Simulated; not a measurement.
# Charge states of Bi_Si in Si₃N₄

Bi on a Si site (Bi_Si) in Si₃N₄ (P6₃/m), in a supercell of 126 atoms, by PBEsol. Formation energies are given with chemical potentials of the pure elements. For Si that is the Si-rich limit. Other conditions shift all charge states alike, by an amount that depends on the compounds of Bi too. The solid line is the lowest formation energy, dotted lines continue each charge state, and the slope is the charge.

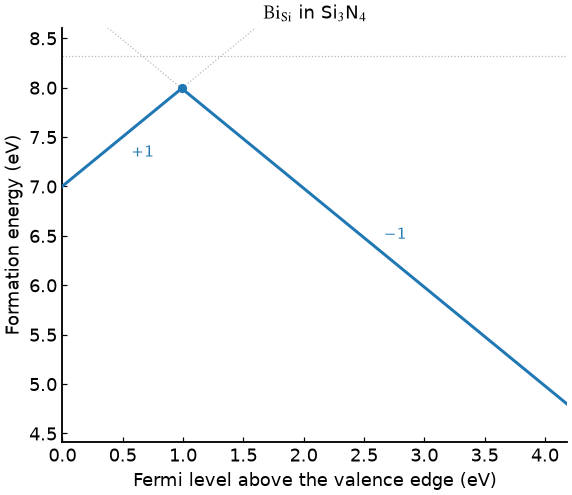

## Questions

1. Which charge state is the lowest with the Fermi level 0.8 eV above the valence edge, and what does the defect cost there?
2. Where is the level ε(+1/−1)?
3. Does it act as a donor or an acceptor when the Fermi level is in the middle of the gap?

## Answers

1. +1, at 7.80 eV.
2. 0.99 eV above the valence edge, which is 3.20 eV below the conduction edge.
3. As an acceptor: it is negatively charged.

Charge states from +1 to −1 were run. The corrections for finite cell size reach 0.43 eV. PBEsol gives a gap of 4.19 eV, probably less than the measured one, and it can misplace deep levels by an eV or more. Bi is taken from the pure element. If one of its compounds is more stable under these conditions, the defect costs more, by the same amount in every charge state.

Values given without a source come from calculations.

Wall times in the study that this comes from, which may hold more runs than are used here, all on 4 threads of Intel Xeon Platinum 8259CL at 2.50GHz (Skylake/Cascade Lake), shared host:

| run | level | formula | atoms | charge | k-mesh | cutoff | runs | wall time |
| --- | --- | --- | --- | --- | --- | --- | --- | --- |
| relaxation of atoms | PBEsol | Si53BiN72 | 126 | -1 | 1×1×1 | 420 eV | 1 | 11 min |
| relaxation of atoms | PBEsol, spin-polarised | Si53BiN72 | 126 | 0 | 1×1×1 | 420 eV | 1 | 7.3 min |
| relaxation of atoms | PBEsol | Si53BiN72 | 126 | +1 | 1×1×1 | 420 eV | 1 | 3 min |
| relaxation of atoms | PBEsol, spin-polarised | Si53BiN72 | 126 | +1 | 1×1×1 | 420 eV | 1 | 9.6 min |
| relaxation of atoms | PBEsol | Si3N4 | 42 | 0 | 1×1×3 | 420 eV | 1 | 14 s |
| SCF and bands | PBEsol | Si3N4 | 14 | 0 | 4×4×9 | 420 eV | 2 | 17 to 19 s each |
| SCF, from a saved state | PBEsol | Si53BiN72 | 126 | -1 | 2×2×2 | 420 eV | 1 | 3.3 min |
| SCF, from a saved state | PBEsol, spin-polarised | Si53BiN72 | 126 | 0 | 2×2×2 | 420 eV | 3 | 7.2 to 8.1 min each |
| SCF and fields at the nuclei, from a saved state | PBEsol, spin-polarised | Si53BiN72 | 126 | 0 | 2×2×2 | 420 eV | 1 | 6.8 min |
| SCF, from a saved state | PBEsol | Si53BiN72 | 126 | +1 | 2×2×2 | 420 eV | 1 | 3.3 min |
| SCF and fields at the nuclei, from a saved state | PBEsol, spin-polarised | Si53BiN72 | 126 | +1 | 2×2×2 | 420 eV | 1 | 9 min |
| SCF | PBEsol | Si3N4 | 42 | 0 | 2×2×6 | 420 eV | 1 | 22 s |
| place-levels (post-processing) | PBEsol | Si53BiN72 | 126 | 0 | – | – | 1 | 1.6 s |

Each time is that of one step. Some steps read the files of earlier runs, which need not all be listed here.
